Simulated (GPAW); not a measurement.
MgTi2O4 (Imm2) has these Ti sites:
A. atom 1: 2 O at 1.96 Å, 1 O at 2.04 Å, 2 O at 2.11 Å and 1 O at 2.21 Å (distorted octahedral, site symmetry mm2), then 2 Ti at 2.80 Å and 2 Mg at 2.95 Å
B. atom 2: 1 O at 1.91 Å, 2 O at 2.03 Å and 2 O at 2.12 Å (distorted trigonal bipyramidal, site symmetry mm2), then 1 O at 2.60 Å and 2 Ti at 2.80 Å

Their Ti K edges were computed (GPAW, LDA, excited-electron core hole (neutral cell), 28-atom cell with 5.7 Å between holes, 3×3×3 k points, dipole transitions, Gaussian full width 0.94 eV up to 4 eV, rising linearly to 3.5 eV at 25 eV) and are given in random order.

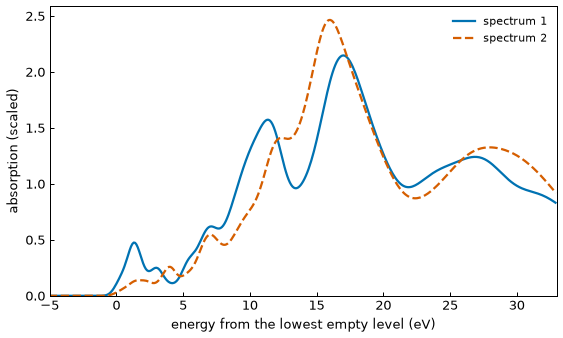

On one photon-energy scale, from the lowest onset; each scaled to a mean of 1 over its first 20 eV.

Question: Which spectrum belongs to which site?

Spectrum 1 is B (onset at +0.00 eV, maxima 1.3 eV (0.48), 11.3 eV (1.57), 17.0 eV (2.15) and 26.9 eV (1.24) above its own zero). Spectrum 2 is A (onset at +0.04 eV, maxima 4.0 eV (0.26), 7.0 eV (0.55), 15.9 eV (2.46) and 27.9 eV (1.33) above its own zero).

Measured cost of the runs behind these results (GPAW, LDA, MgTi2O4, cutoff 500 eV), all on 4 MPI ranks of Arm Neoverse V2, shared host:

| run | atoms | k-mesh | spectrum's k-mesh | empty bands | core hole | runs | wall time |
| --- | --- | --- | --- | --- | --- | --- | --- |
| SCF | 7 | 9×9×9 | – | – | – | 1 | 86 s |
| core-level spectrum | 28 | 3×3×3 | 3×3×3 | 223 | XCH | 2 | 8.1 to 10 min each |

[Hosts, paths, dates, database ids (printed as entryN), source tags and the programs' standing remarks are cut or masked in the printed files.]

[Lists of maxima count a maximum above −3 eV only where it reaches 4 % of the highest in the window and stands out from its surroundings by 2 % of it (1.5 % where it reaches 55 %); shoulders and weaker maxima are passed over, and of the rest the first, up to two pre-edge ones and the few strongest are named.]
